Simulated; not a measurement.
**C₆H₁₂: single points with varied inputs**

Aim: run C₆H₁₂ under a spread of inputs, and see what each costs and gives.

Method: the settings change from run to run; program: unnamed code, Gaussian basis.

1 further run of the same task is left out (set aside as unsound or not needed).

### Step 1. The relaxed structure

The structure was relaxed beforehand with PBE0-D4 in a triple-zeta def2 set.

SMILES `C/C=C/C(C)C`, 18 atoms, charge 0, spin multiplicity 1.

Atoms are counted from 1 here; the program's logs count them from 0.

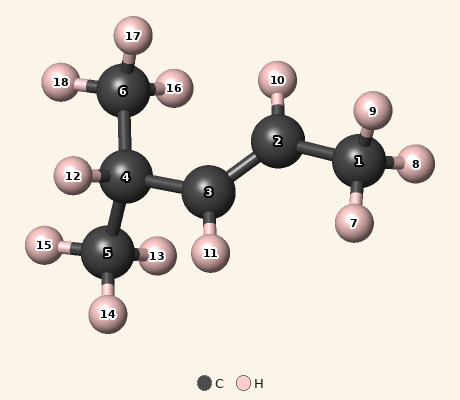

The geometry (carbon dark grey, hydrogen pink); atoms are numbered from 1 in the order of the file.

### Step 2. PBE/6-31++G**

Options: D3(BJ) dispersion, relativity set to scalar, the search for lower states set to light.

File in.yaml:

```yaml
crystal:
  periodic: [false, false, false]
  atoms:
    - {symbol: C, position_ang: [2.785463, 0.500993, 0.222765]}
    - {symbol: C, position_ang: [1.308921, 0.439362, 0.418913]}
    - {symbol: C, position_ang: [0.517927, -0.494769, -0.094646]}
    - {symbol: C, position_ang: [-0.969933, -0.603098, 0.052877]}
    - {symbol: C, position_ang: [-1.629740, -0.628844, -1.325062]}
    - {symbol: C, position_ang: [-1.585274, 0.473771, 0.929295]}
    - {symbol: H, position_ang: [3.140173, -0.323164, -0.399729]}
    - {symbol: H, position_ang: [3.083077, 1.440516, -0.254285]}
    - {symbol: H, position_ang: [3.314232, 0.456468, 1.180590]}
    - {symbol: H, position_ang: [0.874495, 1.226321, 1.031520]}
    - {symbol: H, position_ang: [0.973946, -1.273186, -0.707738]}
    - {symbol: H, position_ang: [-1.171819, -1.576135, 0.524214]}
    - {symbol: H, position_ang: [-1.480611, 0.325563, -1.837788]}
    - {symbol: H, position_ang: [-1.206694, -1.415406, -1.954848]}
    - {symbol: H, position_ang: [-2.705155, -0.805450, -1.241082]}
    - {symbol: H, position_ang: [-1.429380, 1.466963, 0.498063]}
    - {symbol: H, position_ang: [-1.156984, 0.471129, 1.934205]}
    - {symbol: H, position_ang: [-2.662642, 0.318995, 1.022747]}
basis:
  gaussian: {orbitals: "6-31++G**"}
hamiltonian: {xc: {name: PBE}, dispersion: d3bj, pseudopotentials: {relativity: scalar}}
scf: {lower_state_search: light}
output: {forces: true}
```

The run is started by

```
$ dft run in.yaml --threads 2 --pin off --events-out ev --progress --plain --max-ram 32768MiB --backend cpu
```

Log (excerpt; [...] marks lines left out):

```text
Functional definition: PBE
  name "PBE"
  cite "Perdew, Burke & Ernzerhof, Phys. Rev. Lett. 77, 3865 (1996) doi:10.1103/PhysRevLett.77.3865"
  parent pbe
[...]
1908 factors; their error is unknown
[...]
mean field -6411.30359230 eV, -235.6110612793 hartree, gradient 2.7e-5 eV, S^2 0.000000; 0 other end points of the search recorded, 0 dependent functions left out
[...]
reference -6411.30369333 eV, -235.6110649922 hartree; 24, 24 occupied and 162, 162 virtual orbitals, 1908 factors
Total energy: -6411.69074121 eV, -235.6252887395 hartree
Relativity: scalar
Atom 0 at     2.785463     0.500993     0.222765 Å, force     0.003077     0.028562     0.024886 eV/Å
Atom 1 at     1.308921     0.439362     0.418913 Å, force     0.465591     0.498622     0.262069 eV/Å
Atom 2 at     0.517927    -0.494769    -0.094646 Å, force    -0.447426    -0.510171    -0.255235 eV/Å
Atom 3 at    -0.969933    -0.603098     0.052877 Å, force     0.023352    -0.004669     0.012521 eV/Å
Atom 4 at    -1.629740    -0.628844    -1.325062 Å, force    -0.031078    -0.025452    -0.040761 eV/Å
Atom 5 at    -1.585274     0.473771     0.929295 Å, force    -0.046108     0.011916     0.045792 eV/Å
Atom 6 at     3.140173    -0.323164    -0.399729 Å, force     0.129248    -0.251742    -0.194854 eV/Å
Atom 7 at     3.083077     1.440516    -0.254285 Å, force     0.114767     0.286126    -0.146213 eV/Å
Atom 8 at     3.314232     0.456468     1.180590 Å, force     0.186977    -0.010600     0.284508 eV/Å
Atom 9 at     0.874495     1.226321     1.031520 Å, force    -0.123291     0.265577     0.202454 eV/Å
Atom 10 at     0.973946    -1.273186    -0.707738 Å, force     0.144359    -0.261236    -0.205681 eV/Å
Atom 11 at    -1.171819    -1.576135     0.524214 Å, force    -0.075907    -0.310947     0.147976 eV/Å
Atom 12 at    -1.480611     0.325563    -1.837788 Å, force     0.045428     0.292285    -0.165349 eV/Å
Atom 13 at    -1.206694    -1.415406    -1.954848 Å, force     0.121302    -0.242051    -0.213135 eV/Å
Atom 14 at    -2.705155    -0.805450    -1.241082 Å, force    -0.340583    -0.056228     0.010891 eV/Å
Atom 15 at    -1.429380     1.466963     0.498063 Å, force     0.041103     0.313231    -0.128732 eV/Å
Atom 16 at    -1.156984     0.471129     1.934205 Å, force     0.123673     0.009695     0.319859 eV/Å
Atom 17 at    -2.662642     0.318995     1.022747 Å, force    -0.334484    -0.032918     0.039003 eV/Å
Dipole moment:    -0.005178    -0.008073     0.013816 e Å
```

It took 6 s on 2 threads of AMD EPYC 7R13, shared host; peak memory 0.29 GiB.

Largest force 0.731 eV/Å, dipole 0.08 D.

### Step 3. B97M-V/def2-TZVPD

Options: atoms shaken by 0.08 Å, finite nuclei, the search for lower states set to full.

File in.yaml:

```yaml
crystal:
  periodic: [false, false, false]
  atoms:
    - {symbol: C, position_ang: [2.875033, 0.577586, 0.316314]}
    - {symbol: C, position_ang: [1.225684, 0.323651, 0.381972]}
    - {symbol: C, position_ang: [0.577083, -0.537240, -0.112865]}
    - {symbol: C, position_ang: [-0.930945, -0.566860, 0.069346]}
    - {symbol: C, position_ang: [-1.716209, -0.626419, -1.339617]}
    - {symbol: C, position_ang: [-1.584820, 0.480124, 0.768207]}
    - {symbol: H, position_ang: [3.325387, -0.339369, -0.399445]}
    - {symbol: H, position_ang: [3.048269, 1.430404, -0.172082]}
    - {symbol: H, position_ang: [3.301327, 0.434969, 1.158523]}
    - {symbol: H, position_ang: [0.911276, 1.300577, 1.093833]}
    - {symbol: H, position_ang: [0.906927, -1.315249, -0.805829]}
    - {symbol: H, position_ang: [-1.147806, -1.485514, 0.470684]}
    - {symbol: H, position_ang: [-1.298429, 0.482394, -1.716755]}
    - {symbol: H, position_ang: [-1.120839, -1.418292, -1.927599]}
    - {symbol: H, position_ang: [-2.642314, -0.804366, -1.313222]}
    - {symbol: H, position_ang: [-1.379447, 1.447427, 0.402457]}
    - {symbol: H, position_ang: [-1.220397, 0.380370, 1.892822]}
    - {symbol: H, position_ang: [-2.651503, 0.349518, 0.988619]}
basis:
  gaussian: {orbitals: def2-TZVPD, nuclear_model: gaussian}
hamiltonian: {xc: {name: B97M-V}}
scf: {lower_state_search: full}
output: {forces: true}
```

The run is started by

```
$ dft run in.yaml --threads 2 --pin off --events-out ev --progress --plain --max-ram 32768MiB --backend cuda --devices 0, --max-vram 18GiB
```

Log (excerpt; [...] marks lines left out):

```text
Functional definition: B97M-V
  name "B97M-V"
  cite "Mardirossian & Head-Gordon, J. Chem. Phys. 142, 074111 (2015) doi:10.1063/1.4907719"
  cite "Becke, J. Chem. Phys. 107, 8554 (1997) doi:10.1063/1.475007"
  cite "Vydrov & Van Voorhis, J. Chem. Phys. 133, 244103 (2010) doi:10.1063/1.3521275"
  # Of w^i u^j: cxij and so on, Table III.
[...]
  gx(w, u) = cx00 + cx01*u + cx02*u^2 + (cx10 + cx11*u)*w
  gss(w, u) = css00 + css02*u^2 + css10*w + (css32*w^3 + css42*w^4)*u^2
  gos(w, u) = cos00 + cos01*u + cos03*u^3 + cos10*w + cos32*w^3*u^2
[...]
      + integral(e_c_pw_mod_opposite_spin*gos(b97_w_opposite, b97_u_opposite)) + vv10(b, c)
1656 factors; their error is unknown
[...]
mean field -6415.89069705 eV, -235.7796342697 hartree, gradient 7.6e-5 eV, S^2 0.000000; 0 other end points of the search recorded, 0 dependent functions left out
[...]
Atom 8 at     3.301327     0.434969     1.158523 Å, force     2.678159    -0.438888     5.893890 eV/Å
Atom 9 at     0.911276     1.300577     1.093833 Å, force    -0.115964    -3.052136    -1.970021 eV/Å
Atom 10 at     0.906927    -1.315249    -0.805829 Å, force     0.370149     0.206012     0.429490 eV/Å
Atom 11 at    -1.147806    -1.485514     0.470684 Å, force    -0.517136    -2.301653     1.496820 eV/Å
Atom 12 at    -1.298429     0.482394    -1.716755 Å, force    -1.955423    -2.909131     0.059523 eV/Å
Atom 13 at    -1.120839    -1.418292    -1.927599 Å, force    -1.303839     1.254804     0.334045 eV/Å
Atom 14 at    -2.642314    -0.804366    -1.313222 Å, force    -7.154432    -0.927338     0.328031 eV/Å
Atom 15 at    -1.379447     1.447427     0.402457 Å, force     0.139013     1.109654    -0.276157 eV/Å
Atom 16 at    -1.220397     0.380370     1.892822 Å, force    -0.300569     0.966646    -1.854979 eV/Å
Atom 17 at    -2.651503     0.349518     0.988619 Å, force     0.155463    -0.081658    -0.940842 eV/Å
Dipole moment:    -0.042185    -0.036360     0.063734 e Å
```

Run time: 11 s. Hardware: 1 × H100 (card shared with other runs) with 2 threads of AMD EPYC 7R13, shared host; peak host memory 0.95 GiB.

Largest force 17.161 eV/Å, dipole 0.41 D.

### Step 4. HF/def2-SVPD

Set apart from the defaults: charge +1, multiplicity 2, atoms shaken by 0.15 Å.

File in.yaml:

```yaml
crystal:
  periodic: [false, false, false]
  atoms:
    - {symbol: C, position_ang: [2.868830, 0.435105, -0.088087]}
    - {symbol: C, position_ang: [1.442900, 0.355341, 0.421746]}
    - {symbol: C, position_ang: [0.531463, -0.485949, -0.290195]}
    - {symbol: C, position_ang: [-1.157221, -0.612343, 0.223498]}
    - {symbol: C, position_ang: [-1.785614, -0.828760, -1.171103]}
    - {symbol: C, position_ang: [-1.544127, 0.447611, 0.793579]}
    - {symbol: H, position_ang: [3.162572, -0.218734, -0.307827]}
    - {symbol: H, position_ang: [2.956518, 1.425339, -0.084857]}
    - {symbol: H, position_ang: [3.303048, 0.334186, 1.159347]}
    - {symbol: H, position_ang: [0.809092, 1.288987, 1.223816]}
    - {symbol: H, position_ang: [0.999623, -1.506610, -0.667796]}
    - {symbol: H, position_ang: [-1.154779, -1.319366, 0.579528]}
    - {symbol: H, position_ang: [-1.473476, 0.377861, -2.044792]}
    - {symbol: H, position_ang: [-1.134094, -1.417092, -1.925069]}
    - {symbol: H, position_ang: [-2.692248, -0.805791, -1.027690]}
    - {symbol: H, position_ang: [-1.427407, 1.658204, 0.600608]}
    - {symbol: H, position_ang: [-1.154738, 0.625624, 1.837071]}
    - {symbol: H, position_ang: [-2.548644, 0.297767, 1.134392]}
basis:
  gaussian: {orbitals: def2-SVPD}
total_charge: 1
magnetization: {spin_polarized: true, initial_magnetization: 1}
hamiltonian: {xc: {name: HF}}
output: {forces: true}
```

The run is started by

```
$ dft run in.yaml --threads 2 --pin off --events-out ev --progress --plain --max-ram 32768MiB --backend cpu
```

Log (excerpt; [...] marks lines left out):

```text
Functional definition: HF
  name "HF"
  cite "Fock, Z. Phys. 61, 126 (1930) doi:10.1007/BF01340294"
  parent pbe
[...]
2161 factors; integrals over basis functions are off by at most 9.0e-4 eV
[...]
mean field -6343.27235543 eV, -233.1109594375 hartree, gradient 3.1e-5 eV, S^2 0.764363; 0 other end points of the search recorded, 0 dependent functions left out
[...]
reference -6343.27235543 eV, -233.1109594375 hartree; 24, 23 occupied and 192, 193 virtual orbitals, 2161 factors
Total energy: -6343.27235543 eV, -233.1109594375 hartree
Atom 0 at     2.868830     0.435105    -0.088087 Å, force   -16.329690    26.857250    20.481649 eV/Å
Atom 1 at     1.442900     0.355341     0.421746 Å, force    -2.165427     2.753592    -1.157443 eV/Å
Atom 2 at     0.531463    -0.485949    -0.290195 Å, force    -1.148321    -3.664585     3.765710 eV/Å
[...]
Atom 8 at     3.303048     0.334186     1.159347 Å, force    -0.757169     0.373883    -3.082468 eV/Å
Atom 9 at     0.809092     1.288987     1.223816 Å, force     3.067208    -3.469004    -2.886053 eV/Å
Atom 10 at     0.999623    -1.506610    -0.667796 Å, force    -1.099738     2.653011     0.082717 eV/Å
Atom 11 at    -1.154779    -1.319366     0.579528 Å, force    -0.151271   -23.696998    13.100629 eV/Å
Atom 12 at    -1.473476     0.377861    -2.044792 Å, force    -1.373961    -3.248586     3.208094 eV/Å
Atom 13 at    -1.134094    -1.417092    -1.925069 Å, force    -2.450229    -0.316352     1.912274 eV/Å
Atom 14 at    -2.692248    -0.805791    -1.027690 Å, force   -10.361984    -0.863269     0.037818 eV/Å
Atom 15 at    -1.427407     1.658204     0.600608 Å, force    -0.463650    -3.698564    -1.528767 eV/Å
Atom 16 at    -1.154738     0.625624     1.837071 Å, force     0.267963    -1.133639    -0.475367 eV/Å
Atom 17 at    -2.548644     0.297767     1.134392 Å, force    -1.259773     0.363516    -0.356234 eV/Å
Dipole moment:     0.793171     0.063931     0.326461 e Å
```

Run time: 29 s. Hardware: 2 threads of AMD EPYC 7R13, shared host; peak memory 0.89 GiB.

Largest force 37.516 eV/Å, ⟨S²⟩ 0.764.

### Step 5. CCSD/pcseg-2

Options: multiplicity 3, correlated electrons set to outside_noble_gas.

File in.yaml:

```yaml
crystal:
  periodic: [false, false, false]
  atoms:
    - {symbol: C, position_ang: [2.785463, 0.500993, 0.222765]}
    - {symbol: C, position_ang: [1.308921, 0.439362, 0.418913]}
    - {symbol: C, position_ang: [0.517927, -0.494769, -0.094646]}
    - {symbol: C, position_ang: [-0.969933, -0.603098, 0.052877]}
    - {symbol: C, position_ang: [-1.629740, -0.628844, -1.325062]}
    - {symbol: C, position_ang: [-1.585274, 0.473771, 0.929295]}
    - {symbol: H, position_ang: [3.140173, -0.323164, -0.399729]}
    - {symbol: H, position_ang: [3.083077, 1.440516, -0.254285]}
    - {symbol: H, position_ang: [3.314232, 0.456468, 1.180590]}
    - {symbol: H, position_ang: [0.874495, 1.226321, 1.031520]}
    - {symbol: H, position_ang: [0.973946, -1.273186, -0.707738]}
    - {symbol: H, position_ang: [-1.171819, -1.576135, 0.524214]}
    - {symbol: H, position_ang: [-1.480611, 0.325563, -1.837788]}
    - {symbol: H, position_ang: [-1.206694, -1.415406, -1.954848]}
    - {symbol: H, position_ang: [-2.705155, -0.805450, -1.241082]}
    - {symbol: H, position_ang: [-1.429380, 1.466963, 0.498063]}
    - {symbol: H, position_ang: [-1.156984, 0.471129, 1.934205]}
    - {symbol: H, position_ang: [-2.662642, 0.318995, 1.022747]}
basis:
  gaussian: {orbitals: pcseg-2}
magnetization: {spin_polarized: true, initial_magnetization: 2}
hamiltonian: {xc: {name: HF}}
correlation: {method: ccsd, electrons: outside_noble_gas}
```

The run is started by

```
$ dft run in.yaml --threads 2 --pin off --events-out ev --progress --plain --max-ram 32768MiB --backend cuda --devices 0, --max-vram 18GiB
```

Log (excerpt; [...] marks lines left out):

```text
Functional definition: HF
  name "HF"
  cite "Fock, Z. Phys. 61, 126 (1930) doi:10.1007/BF01340294"
  parent pbe
[...]
2009 factors; integrals over basis functions are off by at most 1.0e-3 eV
[...]
mean field -6370.75878890 eV, -234.1210672366 hartree, gradient 5.9e-6 eV, S^2 2.023528; 1 other end points of the search recorded, 0 dependent functions left out
determinant -6370.75878890 eV, -234.1210672366 hartree, with singles and doubles -6399.83321975 eV, -235.1895328632 hartree
determinant -6368.15227117 eV, -234.0252794767 hartree, with singles and doubles -6397.37251959 eV, -235.0991038001 hartree
6 core orbitals not correlated: weight in the atoms' cores, before any rotation towards them, 1.000 or more for the frozen orbitals, at most 0.000 for the correlated occupied ones
reference -6370.75878890 eV, -234.1210672366 hartree; 19, 17 occupied and 323, 325 virtual orbitals, 2009 factors
second order -26.65212195 eV of doubles, -0.00000000 eV of singles
cycle   1  -28.59284477 eV  change    -2.3e0 eV  update   3.3e-2
[...]
cycle  10  -28.65277489 eV  change    7.3e-6 eV  update   1.9e-5
Total energy: -6399.41156379 eV, -235.1740372922 hartree
```

It took 31 s on 1 × H100 (card shared with other runs) with 2 threads of AMD EPYC 7R13, shared host; peak host memory 2.4 GiB.

⟨S²⟩ 2.024, T1 0.012.

### Step 6. B2GP-PLYP/def2-TZVP

Options: charge +1, multiplicity 2, atoms shaken by 0.15 Å.

File in.yaml:

```yaml
crystal:
  periodic: [false, false, false]
  atoms:
    - {symbol: C, position_ang: [2.506452, 0.314426, 0.467043]}
    - {symbol: C, position_ang: [1.305163, 0.373506, 0.393348]}
    - {symbol: C, position_ang: [0.404536, -0.312249, -0.149185]}
    - {symbol: C, position_ang: [-0.890868, -0.314623, -0.040669]}
    - {symbol: C, position_ang: [-1.753209, -0.397654, -1.292369]}
    - {symbol: C, position_ang: [-1.538494, 0.597043, 0.789976]}
    - {symbol: H, position_ang: [3.378632, -0.264060, -0.085258]}
    - {symbol: H, position_ang: [3.047499, 1.485122, -0.180388]}
    - {symbol: H, position_ang: [3.297972, 0.398997, 1.066062]}
    - {symbol: H, position_ang: [0.973700, 1.254900, 1.110414]}
    - {symbol: H, position_ang: [0.907269, -1.355676, -0.732115]}
    - {symbol: H, position_ang: [-0.982446, -1.606952, 0.493828]}
    - {symbol: H, position_ang: [-1.690043, 0.202146, -1.934094]}
    - {symbol: H, position_ang: [-0.757834, -1.388070, -1.874437]}
    - {symbol: H, position_ang: [-2.640072, -0.884410, -1.342767]}
    - {symbol: H, position_ang: [-1.445755, 1.487739, 0.212415]}
    - {symbol: H, position_ang: [-0.896582, 0.391932, 1.998641]}
    - {symbol: H, position_ang: [-2.734914, 0.373994, 1.009468]}
basis:
  gaussian: {orbitals: def2-TZVP}
total_charge: 1
magnetization: {spin_polarized: true, initial_magnetization: 1}
hamiltonian: {xc: {name: B2GP-PLYP}}
output: {forces: true}
```

The run is started by

```
$ dft run in.yaml --threads 2 --pin off --events-out ev --progress --plain --max-ram 32768MiB --backend cpu
```

Log (excerpt; [...] marks lines left out):

```text
Functional definition: B2GP-PLYP
  name "B2GP-PLYP"
  cite "Karton, Tarnopolsky, Lamère, Schatz & Martin, J. Phys. Chem. A 112, 12868 (2008) doi:10.1021/jp801805p"
  cite "Becke, Phys. Rev. A 38, 3098 (1988) doi:10.1103/PhysRevA.38.3098"
  cite "Lee, Yang & Parr, Phys. Rev. B 37, 785 (1988) doi:10.1103/PhysRevB.37.785"
[...]
1786 factors; integrals over basis functions are off by at most 1.0e-3 eV
[...]
mean field -6380.14943304 eV, -234.4661670437 hartree, gradient 7.0e-6 eV, S^2 0.800854; 0 other end points of the search recorded, 0 dependent functions left out
6 core orbitals not correlated: weight in the atoms' cores, before any rotation towards them, 1.000 or more for the frozen orbitals, at most 0.000 for the correlated occupied ones
reference -6380.14958200 eV, -234.4661725177 hartree; 18, 17 occupied and 234, 235 virtual orbitals, 1786 factors
[...]
Atom 8 at     3.297972     0.398997     1.066062 Å, force     1.560204     1.903203     5.105046 eV/Å
Atom 9 at     0.973700     1.254900     1.110414 Å, force    -0.230263    -1.586624    -1.432622 eV/Å
Atom 10 at     0.907269    -1.355676    -0.732115 Å, force    -1.589340     3.230097     1.044201 eV/Å
Atom 11 at    -0.982446    -1.606952     0.493828 Å, force     0.250915     2.863758    -1.224422 eV/Å
Atom 12 at    -1.690043     0.202146    -1.934094 Å, force     1.405273     9.870049    -8.895357 eV/Å
Atom 13 at    -0.757834    -1.388070    -1.874437 Å, force    -3.281701     2.290862     0.629966 eV/Å
Atom 14 at    -2.640072    -0.884410    -1.342767 Å, force    -2.576239    -1.514121     0.880140 eV/Å
Atom 15 at    -1.445755     1.487739     0.212415 Å, force    -0.081112     1.725025     0.876705 eV/Å
Atom 16 at    -0.896582     0.391932     1.998641 Å, force    -2.286316     1.821026    -3.433321 eV/Å
Atom 17 at    -2.734914     0.373994     1.009468 Å, force     3.434178     0.548532    -0.687712 eV/Å
Dipole moment:     0.698147     0.074793     0.094600 e Å
```

Run time: 87 s. Hardware: 2 threads of AMD EPYC 7R13, shared host; peak memory 1.4 GiB.

Largest force 18.896 eV/Å, ⟨S²⟩ 0.801.

### Step 7. B97M-V/aug-pcseg-2

Set apart from the defaults: atoms shaken by 0.03 Å, relativity set to none, high accuracy, the search for lower states set to off.

File in.yaml:

```yaml
crystal:
  periodic: [false, false, false]
  atoms:
    - {symbol: C, position_ang: [2.801830, 0.510346, 0.206985]}
    - {symbol: C, position_ang: [1.294130, 0.446334, 0.443269]}
    - {symbol: C, position_ang: [0.524097, -0.480232, -0.113519]}
    - {symbol: C, position_ang: [-1.004878, -0.588070, 0.113738]}
    - {symbol: C, position_ang: [-1.637479, -0.645367, -1.307775]}
    - {symbol: C, position_ang: [-1.599628, 0.504645, 0.936137]}
    - {symbol: H, position_ang: [3.136470, -0.264431, -0.361243]}
    - {symbol: H, position_ang: [3.055343, 1.446491, -0.265566]}
    - {symbol: H, position_ang: [3.365933, 0.453017, 1.231944]}
    - {symbol: H, position_ang: [0.835821, 1.234048, 1.047208]}
    - {symbol: H, position_ang: [0.985688, -1.279928, -0.715226]}
    - {symbol: H, position_ang: [-1.122836, -1.529870, 0.536749]}
    - {symbol: H, position_ang: [-1.465123, 0.333803, -1.808389]}
    - {symbol: H, position_ang: [-1.206516, -1.438022, -2.003248]}
    - {symbol: H, position_ang: [-2.710116, -0.830575, -1.254497]}
    - {symbol: H, position_ang: [-1.388207, 1.456206, 0.466568]}
    - {symbol: H, position_ang: [-1.150758, 0.441762, 1.931586]}
    - {symbol: H, position_ang: [-2.637745, 0.277672, 0.986151]}
basis:
  gaussian: {orbitals: aug-pcseg-2}
hamiltonian: {xc: {name: B97M-V}, pseudopotentials: {relativity: none}}
accuracy: high
scf: {lower_state_search: off}
```

The run is started by

```
$ dft run in.yaml --threads 2 --pin off --events-out ev --progress --plain --max-ram 32768MiB --backend cuda --devices 0, --max-vram 18GiB
```

Log (excerpt; [...] marks lines left out):

```text
Functional definition: B97M-V
  name "B97M-V"
  cite "Mardirossian & Head-Gordon, J. Chem. Phys. 142, 074111 (2015) doi:10.1063/1.4907719"
  cite "Becke, J. Chem. Phys. 107, 8554 (1997) doi:10.1063/1.475007"
  cite "Vydrov & Van Voorhis, J. Chem. Phys. 133, 244103 (2010) doi:10.1063/1.3521275"
  # Of w^i u^j: cxij and so on, Table III.
[...]
  gx(w, u) = cx00 + cx01*u + cx02*u^2 + (cx10 + cx11*u)*w
  gss(w, u) = css00 + css02*u^2 + css10*w + (css32*w^3 + css42*w^4)*u^2
  gos(w, u) = cos00 + cos01*u + cos03*u^3 + cos10*w + cos32*w^3*u^2
[...]
      + integral(e_c_pw_mod_opposite_spin*gos(b97_w_opposite, b97_u_opposite)) + vv10(b, c)
[...]
7990 factors; integrals over basis functions are off by at most 3.1e-9 eV
[...]
mean field -6419.63269772 eV, -235.9171502579 hartree, gradient 2.6e-8 eV, S^2 0.000000; 0 other end points of the search recorded, 0 dependent functions left out
reference -6419.63271730 eV, -235.9171509773 hartree; 24, 24 occupied and 528, 528 virtual orbitals, 7990 factors
Total energy: -6419.63271730 eV, -235.9171509773 hartree
Checks for a lower state left out: stability, starts, cluster_reference, orbital_swaps, neighbouring_geometries, increment
```

Run time: 39 s. Hardware: 1 × H100 (card shared with other runs) with 2 threads of AMD EPYC 7R13, shared host; peak host memory 2.1 GiB.

(Continued in part 2 of 2.)
